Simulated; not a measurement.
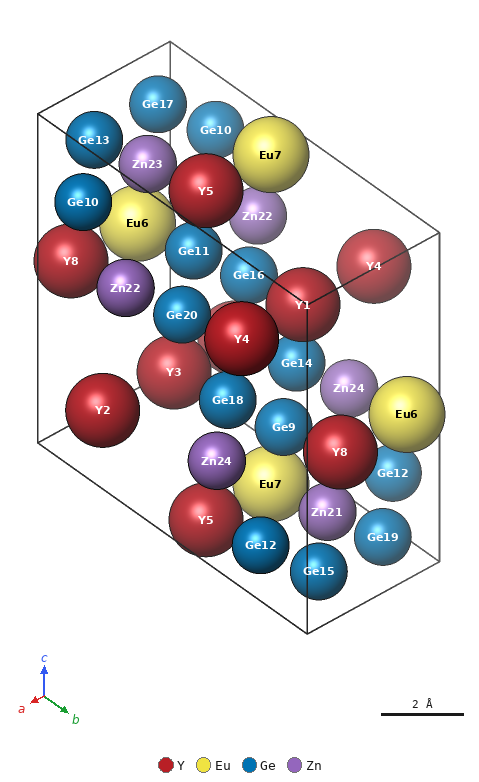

*The input geometry (spheres-only view of the cell of the calculation, seen slightly off an axis; atoms are numbered from 1 in the order of the input). An atom can appear more than once, as a periodic image.*

## Run report: EuY$_{3}$Zn$_{2}$Ge$_{6}$, single-point calculation (part 1 of 2)

EuY$_{3}$Zn$_{2}$Ge$_{6}$ (24 atoms in the cell), computed with DFT PBE, scalar-relativistic, plane waves, PAW, spin-polarised.

The structure derives from a Materials Project entry. It belongs to a series of runs on one base structure; here: search for the state of the open shells. Figures and captions count atoms from 1; the log counts them from 0 in places.

## Output
```
Warning: where an SCF of this run starts from atoms to list the orders of its open shells, Eu (sites 5, 6, from 0) starts with -6.32 μB on its 4f shell, in the place of the -6.00 μB that the deck gives it: an open f shell starts with all that it can hold by Hund's first rule. To start from spheres of the given moment, type scf.initial_density.shell_occupations: []
Eu: projections on atomic orbitals take those of the free atom [Kr 4d10] 4f7 5s2 5p6 5d0 6s2, of charge +0.00 (hamiltonian.pseudopotentials.projection_atoms); the dataset's partial waves leave at most 1.0e-3 of an orbital's norm unspanned inside its sphere
Engine: dft, aarch64-unknown-linux-gnu
Pseudopotentials: kind: paw
Pseudopotential: Y, paw, valence charge 11, recommended cutoff 420 eV (normal), Y.paw
Pseudopotential: Eu, paw, valence charge 17, recommended cutoff 420 eV (normal), Eu.paw
Pseudopotential: Ge, paw, valence charge 14, recommended cutoff 420 eV (normal), Ge.paw
Pseudopotential: Zn, paw, valence charge 12, recommended cutoff 420 eV (normal), Zn.paw
Functional definition: PBE
  parameter kappa = 0.804
  parameter beta = 0.06672455060314922
  exchange = pbe_x(kappa = kappa, mu = beta*pi^2/3)
  correlation = pbe_c(beta = beta)
Crystal: 24 atoms, lattice volume = 516.939 Å³
Basis set: ecut = 420 eV, 10077 PW (Γ), exchange–correlation on 120×120×120 points (8 copies of the dense FFT grid, shifted against one another)
Bands: 197, of which v1, the nominal top of the filled ones, is band 158 counted from 1 (157 counted from 0)
Symmetry: 1 space group operations
Space group: P1 (ITA 1), of the structure as read, at distance tolerance 8.0e-5 Å
Magnetic group: BNS 1.1 (UNI 1), of the structure as read, at distance tolerance 8.0e-5 Å
k-points: 1
Non-local potential: Y, projectors of the file, l = 0: 3, l = 1: 2, l = 2: 2, l = 3: 1
Non-local potential: Eu, projectors of the file, l = 0: 3, l = 1: 2, l = 2: 2, l = 3: 3
Non-local potential: Ge, projectors of the file, l = 0: 2, l = 1: 2, l = 2: 3, l = 3: 1
Non-local potential: Zn, projectors of the file, l = 0: 2, l = 1: 2, l = 2: 3, l = 3: 1
PAW form: soft (Blöchl's): semilocal exchange-correlation on the pseudo side does not see the compensation charge
PAW one-centre angular grid: Y, 590 points (default); XC on 64 Gauss nodes
PAW one-centre angular grid: Eu, 590 points (default); XC on 64 Gauss nodes
PAW one-centre angular grid: Ge, 590 points (default); XC on 64 Gauss nodes
PAW one-centre angular grid: Zn, 590 points (default); XC on 64 Gauss nodes
Initial density: superposition of atomic densities (chi_scale 0.1, normalization cell, long waves kept (reshape's long-wave potential 0.14 eV rms))
Starting moments: Σ|m| = 12 μB on 2 of 24 sites
Initial wavefunctions: pseudopotential atomic-orbital guess
Functional: x = pbe(κ = 0.804, μ = 0.2195149727645171), c = pbe(β = 0.06672455060314922)
SCF iter   1: F=—  HF=-105459.698661 eV  |F-HF|=—  |Δ(HF+E_count)|=         —  Δρ=3.15e-2 (↑3.15e-2 ↓3.08e-2)  dr2=2.85e1  dr2_m=2.54e-1  M=-12.588 μB ∫|m|=13.527 μB  β_m=0.30  ethr=3.10e-3  ⟨swp⟩=6.5  Hψ=1440  notcnv=0
Mixer restart at iter 1: flushing history
preconditioner: auto → Resta (q_TF=auto, 2.513 Å⁻¹)  ε∞=3.7  [insulator: Δε(μ)=0.095 eV  Ē_g=17.085 eV  σ=0.050 eV  W_gap=0.65  n_scr=144 (ndim 8)  ℏωp=28.3 eV  f_vac=0.000  D(μ)=35.82/eV (n_scr^D=392)  ε∞_Penn≈3.7]
spin=Collinear: Resta preconditioning applied to the charge; magnetization (m = ρ↑ − ρ↓) channel mixes plain (no charge-response kernel on spin).
SCF iter   2: F=—  HF=-105455.141119 eV  |F-HF|=—  |Δ(HF+E_count)|=    4.56e0  Δρ=1.20e-2 (↑1.17e-2 ↓1.20e-2)  dr2=2.57e0  dr2_m=2.29e-1  M=-12.857 μB ∫|m|=13.754 μB  β_m=0.33  ethr=3.10e-3  ⟨swp⟩=3.0  Hψ=612  notcnv=0  defer=52
SCF iter   3: F=—  HF=-105454.732886 eV  |F-HF|=—  |Δ(HF+E_count)|=   4.08e-1  Δρ=8.88e-3 (↑7.96e-3 ↓8.88e-3)  dr2=1.03e0  dr2_m=1.19e-1  M=-13.048 μB ∫|m|=13.898 μB  β_m=0.46  ethr=8.12e-4  ⟨swp⟩=2.5  Hψ=589  notcnv=0  defer=54
SCF iter   4: F=—  HF=-105454.879327 eV  |F-HF|=—  |Δ(HF+E_count)|=   1.46e-1  Δρ=4.20e-3 (↑3.10e-3 ↓4.20e-3)  dr2=1.47e-1  dr2_m=2.17e-2  M=-13.230 μB ∫|m|=14.187 μB  β_m=0.54  ethr=3.25e-4  ⟨swp⟩=3.0  Hψ=561  notcnv=0  defer=54
SCF iter   5: F=—  HF=-105455.029666 eV  |F-HF|=—  |Δ(HF+E_count)|=   1.50e-1  Δρ=3.64e-3 (↑1.34e-3 ↓3.64e-3)  dr2=1.30e-1  dr2_m=1.55e-2  M=-13.383 μB ∫|m|=14.479 μB  β_m=0.75  ethr=4.64e-5  ⟨swp⟩=2.0  Hψ=700  notcnv=0  defer=56
SCF iter   6: F=—  HF=-105455.186264 eV  |F-HF|=—  |Δ(HF+E_count)|=   1.57e-1  Δρ=1.41e-3 (↑1.25e-3 ↓1.41e-3)  dr2=3.60e-2  dr2_m=2.61e-3  M=-13.595 μB ∫|m|=14.851 μB  β_m=0.79  ethr=4.11e-5  ⟨swp⟩=3.0  Hψ=724  notcnv=0  defer=56
SCF iter   7: F=—  HF=-105455.222456 eV  |F-HF|=—  |Δ(HF+E_count)|=   3.62e-2  Δρ=1.07e-3 (↑9.02e-4 ↓1.07e-3)  dr2=7.52e-3  dr2_m=3.26e-3  M=-13.835 μB ∫|m|=15.294 μB  β_m=0.89  ethr=1.14e-5  ⟨swp⟩=2.0  Hψ=750  notcnv=0  defer=56
SCF iter   8: F=—  HF=-105455.245286 eV  |F-HF|=—  |Δ(HF+E_count)|=   2.28e-2  Δρ=5.22e-4 (↑4.32e-4 ↓5.22e-4)  dr2=2.44e-3  dr2_m=6.11e-4  M=-13.958 μB ∫|m|=15.591 μB  β_m=0.90  ethr=2.38e-6  ⟨swp⟩=2.5  Hψ=758  notcnv=0  defer=52
SCF iter   9: F=—  HF=-105455.247791 eV  |F-HF|=—  |Δ(HF+E_count)|=   2.51e-3  Δρ=3.41e-4 (↑2.20e-4 ↓3.41e-4)  dr2=1.14e-3  dr2_m=1.24e-4  M=-13.983 μB ∫|m|=15.680 μB  β_m=0.77  ethr=7.73e-7  ⟨swp⟩=2.0  Hψ=725  notcnv=0  defer=52
SCF iter  10: F=—  HF=-105455.247844 eV  |F-HF|=—  |Δ(HF+E_count)|=   5.22e-5  Δρ=1.42e-4 (↑1.30e-4 ↓1.42e-4)  dr2=2.89e-4  dr2_m=2.13e-5  M=-13.988 μB ∫|m|=15.709 μB  β_m=0.67  ethr=3.61e-7  ⟨swp⟩=2.0  Hψ=717  notcnv=0  defer=52
SCF iter  11: F=—  HF=-105455.247785 eV  |F-HF|=—  |Δ(HF+E_count)|=   5.84e-5  Δρ=5.26e-5 (↑5.07e-5 ↓5.26e-5)  dr2=2.46e-5  dr2_m=8.51e-6  M=-13.987 μB ∫|m|=15.707 μB  β_m=0.78  ethr=9.15e-8  ⟨swp⟩=2.0  Hψ=633  notcnv=0  defer=52
SCF iter  12: F=—  HF=-105455.246691 eV  |F-HF|=—  |Δ(HF+E_count)|=   1.09e-3  Δρ=4.09e-5 (↑2.39e-5 ↓4.09e-5)  dr2=1.88e-5  dr2_m=2.58e-6  M=-13.986 μB ∫|m|=15.700 μB  β_m=0.67  ethr=7.77e-9  ⟨swp⟩=2.5  Hψ=701  notcnv=0  defer=52
SCF iter  13: F=—  HF=-105455.246696 eV  |F-HF|=—  |Δ(HF+E_count)|=   4.36e-6  Δρ=1.21e-5 (↑9.97e-6 ↓1.21e-5)  dr2=1.40e-6  dr2_m=4.05e-7  M=-13.986 μB ∫|m|=15.703 μB  β_m=0.67  ethr=5.95e-9  ⟨swp⟩=2.0  Hψ=699  notcnv=0  defer=52
SCF iter  14: F=—  HF=-105484.565350 eV  |F-HF|=—  |Δ(HF+E_count)|=         —  Δρ=2.20e-1 (↑1.98e-1 ↓2.20e-1)  dr2=2.66e0  dr2_m=2.07e2  M=-1.028 μB ∫|m|=11.620 μB  β_m=1.00  ethr=4.42e-10  ⟨swp⟩=2.0  Hψ=704  notcnv=0  defer=52
Mixer restart at iter 14: flushing history
SCF iter  15: F=—  HF=-105458.339543 eV  |F-HF|=—  |Δ(HF+E_count)|=    2.62e1  Δρ=9.23e-2 (↑9.23e-2 ↓5.27e-2)  dr2=1.05e1  dr2_m=2.47e1  M=-0.009 μB ∫|m|=15.047 μB  β_m=0.67  ethr=1.58e-5  ⟨swp⟩=5.0  Hψ=1554  notcnv=0  defer=55
SCF iter  16: F=—  HF=-105426.519241 eV  |F-HF|=—  |Δ(HF+E_count)|=    3.18e1  Δρ=4.43e-2 (↑4.43e-2 ↓2.74e-2)  dr2=3.10e1  dr2_m=2.26e0  M=1.100 μB ∫|m|=12.787 μB  β_m=0.58  ethr=1.58e-5  ⟨swp⟩=5.0  Hψ=1440  notcnv=0  defer=59
SCF iter  17: F=—  HF=-105454.213321 eV  |F-HF|=—  |Δ(HF+E_count)|=    2.77e1  Δρ=2.52e-2 (↑2.52e-2 ↓1.82e-2)  dr2=3.57e0  dr2_m=2.11e0  M=-0.248 μB ∫|m|=14.718 μB  β_m=0.55  ethr=1.58e-5  ⟨swp⟩=4.5  Hψ=1355  notcnv=0  defer=62
SCF iter  18: F=—  HF=-105453.905912 eV  |F-HF|=—  |Δ(HF+E_count)|=   3.07e-1  Δρ=2.20e-2 (↑2.20e-2 ↓9.77e-3)  dr2=1.78e0  dr2_m=1.08e0  M=-0.284 μB ∫|m|=14.729 μB  β_m=0.60  ethr=1.58e-5  ⟨swp⟩=4.0  Hψ=824  notcnv=0  defer=62
SCF iter  19: F=—  HF=-105454.178386 eV  |F-HF|=—  |Δ(HF+E_count)|=   2.72e-1  Δρ=1.23e-2 (↑1.23e-2 ↓7.27e-3)  dr2=1.05e0  dr2_m=3.63e-1  M=-0.243 μB ∫|m|=14.811 μB  β_m=0.80  ethr=1.58e-5  ⟨swp⟩=4.0  Hψ=860  notcnv=0  defer=61
SCF iter  20: F=—  HF=-105454.562870 eV  |F-HF|=—  |Δ(HF+E_count)|=   3.84e-1  Δρ=7.50e-3 (↑7.50e-3 ↓2.58e-3)  dr2=4.52e-1  dr2_m=9.33e-2  M=-0.163 μB ∫|m|=14.910 μB  β_m=0.90  ethr=1.58e-5  ⟨swp⟩=3.0  Hψ=855  notcnv=0  defer=61
SCF iter  21: F=—  HF=-105454.839890 eV  |F-HF|=—  |Δ(HF+E_count)|=   2.77e-1  Δρ=6.22e-3 (↑6.22e-3 ↓2.86e-3)  dr2=2.64e-1  dr2_m=6.80e-2  M=-0.083 μB ∫|m|=15.091 μB  β_m=0.95  ethr=1.58e-5  ⟨swp⟩=3.0  Hψ=783  notcnv=0  defer=62
SCF iter  22: F=—  HF=-105455.188641 eV  |F-HF|=—  |Δ(HF+E_count)|=   3.49e-1  Δρ=2.84e-3 (↑2.84e-3 ↓1.27e-3)  dr2=1.07e-1  dr2_m=7.90e-3  M=-0.017 μB ∫|m|=15.321 μB  β_m=0.77  ethr=1.58e-5  ⟨swp⟩=3.0  Hψ=871  notcnv=0  defer=62
SCF iter  23: F=—  HF=-105455.190090 eV  |F-HF|=—  |Δ(HF+E_count)|=   1.45e-3  Δρ=1.91e-3 (↑1.91e-3 ↓9.86e-4)  dr2=2.58e-2  dr2_m=7.29e-3  M=-0.011 μB ∫|m|=15.392 μB  β_m=0.88  ethr=1.58e-5  ⟨swp⟩=2.0  Hψ=774  notcnv=0  defer=62
SCF iter  24: F=—  HF=-105455.235852 eV  |F-HF|=—  |Δ(HF+E_count)|=         —  Δρ=7.80e-4 (↑7.80e-4 ↓5.28e-4)  dr2=8.41e-3  dr2_m=9.97e-4  M=-0.004 μB ∫|m|=15.524 μB  ethr=8.16e-6  ⟨swp⟩=2.5  Hψ=722  notcnv=0  defer=62
Mixer restart at iter 24: flushing history
SCF iter  25: F=—  HF=-105455.246697 eV  |F-HF|=—  |Δ(HF+E_count)|=         —  Δρ=1.85e-5 (↑4.79e-6 ↓1.85e-5)  dr2=2.37e-6  dr2_m=4.41e-7  M=-13.986 μB ∫|m|=15.704 μB  β_m=0.88  ethr=4.42e-10  ⟨swp⟩=3.0  Hψ=996  notcnv=0  defer=52
SCF iter  26: F=—  HF=-105455.246698 eV  |F-HF|=—  |Δ(HF+E_count)|=   5.37e-7  Δρ=2.54e-5 (↑4.65e-6 ↓2.54e-5)  dr2=5.93e-6  dr2_m=7.34e-7  M=-13.987 μB ∫|m|=15.704 μB  β_m=0.62  ethr=4.42e-10  ⟨swp⟩=3.0  Hψ=803  notcnv=0  defer=52  recentre
SCF iter  27: F=—  HF=-105455.246697 eV  |F-HF|=—  |Δ(HF+E_count)|=   4.96e-7  Δρ=5.02e-6 (↑2.48e-6 ↓5.02e-6)  dr2=1.63e-7  dr2_m=4.52e-8  M=-13.987 μB ∫|m|=15.704 μB  β_m=0.72  ethr=4.42e-10  ⟨swp⟩=2.5  Hψ=714  notcnv=0  defer=52
SCF iter  28: F=—  HF=-105455.246697 eV  |F-HF|=—  |Δ(HF+E_count)|=   1.58e-7  Δρ=2.90e-6 (↑1.73e-6 ↓2.90e-6)  dr2=1.54e-7  dr2_m=1.52e-8  M=-13.987 μB ∫|m|=15.704 μB  β_m=0.82  ethr=5.16e-11  ⟨swp⟩=2.0  Hψ=698  notcnv=0  defer=52
SCF iter  29: F=—  HF=-105455.246698 eV  |F-HF|=—  |Δ(HF+E_count)|=   6.56e-8  Δρ=2.78e-6 (↑1.09e-6 ↓2.78e-6)  dr2=8.41e-8  dr2_m=1.02e-8  M=-13.987 μB ∫|m|=15.704 μB  β_m=0.75  ethr=4.88e-11  ⟨swp⟩=2.0  Hψ=514  notcnv=0  defer=52
SCF iter  30: F=—  HF=-105455.246698 eV  |F-HF|=—  |Δ(HF+E_count)|=   3.90e-8  Δρ=6.71e-7 (↑2.93e-7 ↓6.71e-7)  dr2=1.12e-8  dr2_m=4.56e-10  M=-13.987 μB ∫|m|=15.704 μB  β_m=0.64  ethr=2.66e-11  ⟨swp⟩=2.0  Hψ=700  notcnv=0  defer=52
SCF iter  31: F=—  HF=-105455.246698 eV  |F-HF|=—  |Δ(HF+E_count)|=   8.44e-9  Δρ=4.66e-6 (↑1.80e-7 ↓4.66e-6)  dr2=1.43e-7  dr2_m=2.55e-8  M=-13.987 μB ∫|m|=15.704 μB  β_m=0.75  ethr=3.56e-12  ⟨swp⟩=2.0  Hψ=607  notcnv=0  defer=52
SCF iter  32: F=-105455.246698 eV  HF=-105455.246698 eV  |F-HF|=1.78e-8  |Δ(HF+E_count)|=   5.70e-9  Δρ=1.66e-6 (↑6.06e-8 ↓1.66e-6)  dr2=1.71e-8  dr2_m=3.27e-9  M=-13.987 μB ∫|m|=15.704 μB  ethr=3.56e-12  ⟨swp⟩=11.5  Hψ=2364  notcnv=0
SCF 1 converged in 32 iterations: F = -105455.246698 eV  dr2 = 1.71e-8
  greatest PAW one-centre occupation: 1.000 electrons in one spin orbital (limit 2), on the Eu atom at site 5 (counted from 0), in its partial waves of l = 0
SCF converged after 32 iterations
Magnetization: -13.9867 μB (151.0066 up, 164.9934 down)
Absolute magnetization: 15.7046 μB (∫|ρ↑−ρ↓|, with the PAW one-centre terms)
Spin contamination: 0.7353 ħ² per cell (⟨S²⟩ above its minimum at these occupations)
Per-site moments (μB) at R_I (Å): [(0.005319943533645983, 1.2787693419968578), (-6.441005457184139e-5, 1.2833825936153676), (0.0004648774030792623, 1.2843951785716665), (0.002787379353069885, 1.2954807345882193), (0.015833564644599906, 1.290633562347938), (-6.69999734305563, 1.2848996326528141), (-6.701694760963735, 1.2884543595279916), (0.014196789087866328, 1.2907135245130943), (0.034777078660671326, 0.966175341088627), (0.033092285643532025, 0.9693513207605525), (-0.047248881011337535, 0.9925002933415771), (-0.0477391543975287, 0.9634598176781223), (0.026981661753440363, 1.0050540643813042), (0.042707730308980084, 1.0066521988033177), (-0.030235765872905863, 1.0012093390475263), (-0.033023107130085876, 1.0066521988033177), (0.03988099271451692, 0.9958187933606424), (0.023686413666173335, 0.9799731796048249), (-0.03281891160573019, 0.9958187933606424), (-0.027716465490740586, 0.9799731796048249), (-0.029155055993645058, 0.966175341088627), (-0.032474411431413955, 0.9693513207605525), (0.018670208431285005, 0.9925002933415771), (0.016891652210903357, 0.9634598176781223)]
Free energy (F): -105455.246698 eV
Harris-Foulkes:  -105455.246698 eV  (|F-HF|=1.78e-8)
Internal energy: -105455.245307 eV  (E = F + TS)
E sigma→0 (E₀):  -105455.246002 eV
Entropy (-TS):   -0.001390 eV (-0.058 meV/atom)
Fermi energy:    11.275629 eV
--- Per-component energies (eV) ---
  E_band       = -1730.675366
  E_kinetic    = 4410.970570
  E_local      = -42161.316285  (includes V_loc(G=0)·N_el)
  E_nonlocal   = 8669.729435
  E_hartree    = 17995.693300
  E_xc         = -2872.650381
  E_vxc        = -2612.856321  (∫ρ·V_xc dr)
  E_paw        = -61230.983785  (= ΣΔE_a)
  E_vpaw       = -6028.584439  (= ΣTr[D̂ρ^β])
  E_aug_tail   = 0.002230  (compensation charges beyond the density's cutoff)
  E_ewald      = -30266.690392
  E_smearing   = -0.001390  (= −TS)
  E_closure    = -0.000000  (closes the sum)
  Σ components = -105455.246698   (vs F -105455.246698, Δ=0.00e0)
--- Forces (eV/Å), atoms counted from 1 ---
  atom   1  Y     -0.15797179    -0.08860129     0.07262591
  atom   2  Y      0.05272777    -0.15420130    -0.08246333
  atom   3  Y     -0.05174647     0.07934453    -0.05781884
  atom   4  Y      0.18126300     0.18577745    -0.01612462
  atom   5  Y     -0.04004698    -0.20259582     0.18682688
  atom   6  Eu    -0.06735402    -0.27000345    -0.07370853
  atom   7  Eu    -0.06032678     0.07014970     0.01157758
  atom   8  Y      0.07351129    -0.03188869     0.04355092
  atom   9  Ge    -0.08842910     0.09748407    -1.21281294
  atom  10  Ge     0.45556813     0.01782598    -1.20069941
  atom  11  Ge    -0.49973719     0.00526560     0.47303433
  atom  12  Ge     0.28229211     0.02628649     1.19044627
  atom  13  Ge     0.37854263    -0.06492683     0.48501049
  atom  14  Ge     0.28568921    -0.07842774     0.20322512
  atom  15  Ge     0.19092525    -0.04854197    -0.28316298
  atom  16  Ge     0.66399994    -0.02225261     0.05442849
  atom  17  Ge    -0.22138245     0.04032861     0.23879932
  atom  18  Ge    -0.38906509     0.08720386     0.91792916
  atom  19  Ge    -0.37085028     0.06272833    -0.34317366
  atom  20  Ge    -0.51527175     0.11602129    -0.97845839
  atom  21  Zn    -0.00663989     0.06807222     0.81212090
  atom  22  Zn     0.24954795     0.05666075     0.91524166
  atom  23  Zn    -0.28680444     0.01963714    -0.42808484
  atom  24  Zn    -0.05844351     0.02865160    -0.92830950
  max |Σ_I F_I| component: 2.46e-6 eV/Å
```

Timing: the PBE single point behind this (24 atoms in its input) took 12 s of wall time on 8 threads of Arm Neoverse V1, with a peak memory of 1.1 GiB. Launch command: `dft run input.yaml --threads 8 --pin off --max-ram 14336MiB --backend cpu --events-out ev --progress --plain --runs-dir out`. The host was shared, and the program was a development build.
